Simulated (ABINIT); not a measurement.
# Ge (Cmmm) in ABINIT: equation of state

Aim: energy against volume of Ge in PBEsol, for its equilibrium volume and stiffness.

All numbers are computed with ABINIT 10.8.3 (patched build); they aren't measurements. Logs are shortened: lines on timing, memory, paths and dates and some standing lists are left out, and cuts for length are marked. The log counts tension as positive stress, the text compression.

### 1 Starting point

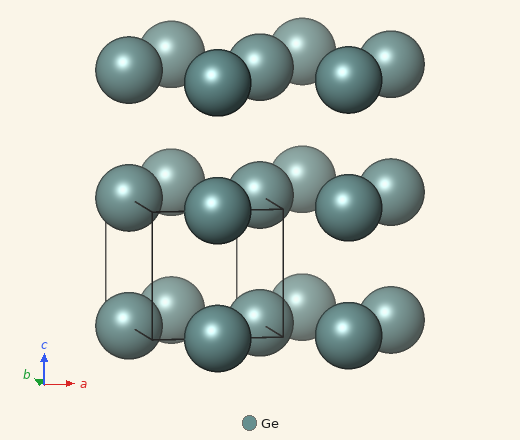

The structure, seen slightly off an axis (germanium teal).

This isn't the form of Ge at room conditions, which is diamond.

### 2 Equation of state, PBEsol

The input, run.abi:

```
ndtset 7
getwfk -1
scalecart1 3*0.9795861087
scalecart2 3*0.9864848297
scalecart3 3*0.9932883884
scalecart4 3*1.0000000000
scalecart5 3*1.0066227096
scalecart6 3*1.0131594038
scalecart7 3*1.0196128224

pp_dirpath "./"
pseudos "Ge.upf"

acell 3*1.0
rprim
     2.6402289653    -4.9142630227     0.0000000000
     2.6402289653     4.9142630227     0.0000000000
     0.0000000000     0.0000000000     5.0989176110
ntypat 1
znucl 32
natom 1
typat 1
xred
     0.5000000000     0.5000000000     0.0000000000
chkprim 0
chksymtnons 0
tolsym 1.0e-6

ecut 39.0

kptopt 1
ngkpt 11 11 10
nshiftk 1
shiftk 0.0 0.0 0.0

ixc -116133

nband 11
occopt 3
tsmear 0.05 eV

nstep 100
tolvrs 1.0e-10

iomode 3
prtwf 1
prtden 0
prteig 0
prtebands 0
```

Potentials or basis: PseudoDojo NC SR PBEsol v0.4.1 standard.

Run with:

```sh
$ abinit run.abi > log 2>&1
```

run.abo:

```text
.Version 10.8.3 of ABINIT
 DATASET    1 : space group Cm m m (# 65); Bravais oC (1-face-center ortho.)
================================================================================
 Values of the parameters that define the memory need for DATASET  1.
     intxc =       0    ionmov =       0      iscf =       7    lmnmax =       6
     lnmax =       6     mgfft =      32  mpssoang =       3    mqgrid =    3001
     natom =       1  nloc_mem =       1    nspden =       1   nspinor =       1
    nsppol =       1      nsym =       8    n1xccc =    2501    ntypat =       1
    occopt =       3   xclevel =       2
       mpw =        1484          nfft =       30720          nkpt =         216
================================================================================
================================================================================
[... 61 lines left out ...]
 DATASET    7 : space group Cm m m (# 65); Bravais oC (1-face-center ortho.)
================================================================================
 Values of the parameters that define the memory need for DATASET  7.
     intxc =       0    ionmov =       0      iscf =       7    lmnmax =       6
     lnmax =       6     mgfft =      32  mpssoang =       3    mqgrid =    3001
     natom =       1  nloc_mem =       1    nspden =       1   nspinor =       1
    nsppol =       1      nsym =       8    n1xccc =    2501    ntypat =       1
    occopt =       3   xclevel =       2
       mpw =        1654          nfft =       30720          nkpt =         216
================================================================================
================================================================================

--------------------------------------------------------------------------------
------------- Echo of variables that govern the present computation ------------
--------------------------------------------------------------------------------
 -outvars: echo values of preprocessed input variables --------
            acell      1.0000000000E+00  1.0000000000E+00  1.0000000000E+00 Bohr
              amu      7.26100000E+01
          chkprim           0
      chksymtnons           0
             ecut      3.90000000E+01 Hartree
           getwfk          -1
                       outvar_i_n : Printing only first  50 k-points.
              ixc     -116133
           jdtset        1    2    3    4    5    6    7
                       outvar_i_n : Printing only first  50 k-points.
         kptrlatt       11    0    0      0   11    0      0    0   10
          kptrlen1     4.99482886E+01
          kptrlen2     5.03000487E+01
          kptrlen3     5.06469566E+01
          kptrlen4     5.09891761E+01
          kptrlen5     5.13268626E+01
          kptrlen6     5.16601633E+01
          kptrlen7     5.19892178E+01
[... 48 lines left out ...]
            xcart2     2.6045458212E+00 -1.7497970178E-16  0.0000000000E+00
            xcart3     2.6225087739E+00 -1.7312371547E-16  0.0000000000E+00
            xcart4     2.6402289653E+00  0.0000000000E+00  0.0000000000E+00
            xcart5     2.6577144350E+00 -1.0511688848E-16  0.0000000000E+00
            xcart6     2.6749728044E+00  0.0000000000E+00  0.0000000000E+00
            xcart7     2.6920113071E+00  0.0000000000E+00  0.0000000000E+00
             xred      5.0000000000E-01  5.0000000000E-01  0.0000000000E+00
            znucl       32.00000

================================================================================

 chkinp: Checking input parameters for consistency, jdtset=   1.

 chkinp: Checking input parameters for consistency, jdtset=   2.
[... 29 lines left out ...]
 getcut: wavevector=  0.0000  0.0000  0.0000  ngfft=  32  32  30
         ecut(hartree)=     39.000   => boxcut(ratio)=   2.08314

--- Pseudopotential description ------------------------------------------------
- pspini: atom type   1  psp file is ./Ge.upf
12 -116133 2 -1 1560                          pspcod,pspxc,lmax,lloc,mmax
     nproj     2     2     2

   4.32145189E+02                                ecore*ucvol(ha*bohr**3)
--------------------------------------------------------------------------------

================================================================================

--- !BeginCycle
iteration_state: {dtset: 1, }
solver: {iscf: 7, nstep: 100, nline: 4, wfoptalg: 0, }
tolerances: {tolvrs: 1.00E-10, }
...
[... 936 lines left out ...]
-Cartesian components of stress tensor (GPa)         [Pressure= -6.9583E+00 GPa]
- sigma(1 1)=  5.90669577E+00  sigma(3 2)=  0.00000000E+00
- sigma(2 2)=  8.37060591E+00  sigma(3 1)=  0.00000000E+00
- sigma(3 3)=  6.59764865E+00  sigma(2 1)=  0.00000000E+00

== END DATASET(S) ==============================================================
================================================================================

 -outvars: echo values of variables after computation  --------
            acell      1.0000000000E+00  1.0000000000E+00  1.0000000000E+00 Bohr
           etotal1    -8.9194861619E+01
           etotal2    -8.9194802757E+01
           etotal3    -8.9194612693E+01
           etotal4    -8.9194305830E+01
           etotal5    -8.9193895019E+01
           etotal6    -8.9193391871E+01
           etotal7    -8.9192806603E+01
            fcart1    -0.0000000000E+00 -0.0000000000E+00 -0.0000000000E+00
            fcart2    -0.0000000000E+00 -0.0000000000E+00 -0.0000000000E+00
            fcart3    -0.0000000000E+00 -0.0000000000E+00 -0.0000000000E+00
            fcart4    -0.0000000000E+00 -0.0000000000E+00 -0.0000000000E+00
            fcart5    -0.0000000000E+00 -0.0000000000E+00 -0.0000000000E+00
            fcart6    -0.0000000000E+00 -0.0000000000E+00 -0.0000000000E+00
            fcart7    -0.0000000000E+00 -0.0000000000E+00 -0.0000000000E+00
            rprim1     2.5863316182E+00 -4.8139437915E+00  0.0000000000E+00
                       2.5863316182E+00  4.8139437915E+00  0.0000000000E+00
                       0.0000000000E+00  0.0000000000E+00  4.9948288611E+00
[... 24 lines left out ...]
           strten4     9.0587739404E-05  1.9782822601E-04  1.2404170882E-04
                       0.0000000000E+00  0.0000000000E+00  0.0000000000E+00
           strten5     1.3111876633E-04  2.3138772027E-04  1.6092241640E-04
                       0.0000000000E+00  0.0000000000E+00  0.0000000000E+00
           strten6     1.6777486799E-04  2.5997777276E-04  1.9423700949E-04
                       0.0000000000E+00  0.0000000000E+00  0.0000000000E+00
           strten7     2.0076450869E-04  2.8451111218E-04  2.2424951965E-04
                       0.0000000000E+00  0.0000000000E+00  0.0000000000E+00
           xangst1     1.3686277513E+00 -9.3591153551E-17  0.0000000000E+00
           xangst2     1.3782662924E+00 -9.2595270490E-17  0.0000000000E+00
           xangst3     1.3877718776E+00 -9.1613124834E-17  0.0000000000E+00
           xangst4     1.3971489991E+00  0.0000000000E+00  0.0000000000E+00
           xangst5     1.4064019111E+00 -5.5625461828E-17  0.0000000000E+00
           xangst6     1.4155346469E+00  0.0000000000E+00  0.0000000000E+00
           xangst7     1.4245510342E+00  0.0000000000E+00  0.0000000000E+00
             xred      5.0000000000E-01  5.0000000000E-01  0.0000000000E+00
 Calculation completed.
```

It took 7.8 min on 1 thread of Arm Neoverse V1, shared host; peak memory 0.15 GiB.

What came out:

```
Equilibrium volume                        : 18.46 Å³/atom (rough: see the caveat)
Bulk modulus at fixed shape and positions : 76 GPa (rough)
```

Energy against volume, from the lowest point:
```tsv
volume (Å³/atom)	energy (meV/atom)
18.431	0.00
18.823	1.60
19.215	6.77
19.607	15.12
19.999	26.30
20.391	39.99
20.783	55.92
```

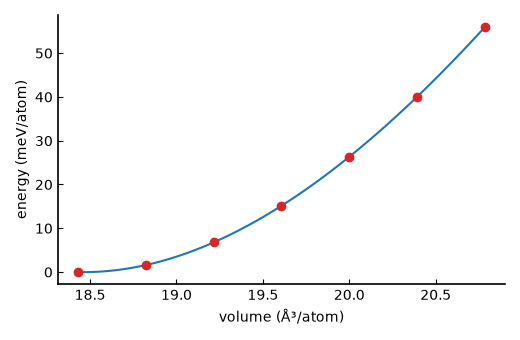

Energy against volume with the fitted curve.

Caveat: pressures at fixed basis lie under the slope of the energies; the fit and the pressures disagree, or the minimum lies at the end of the range; the cell was scaled at fixed shape and fractional positions, which overstates the stiffness of a crystal with free parameters, most of all of layers and chains.
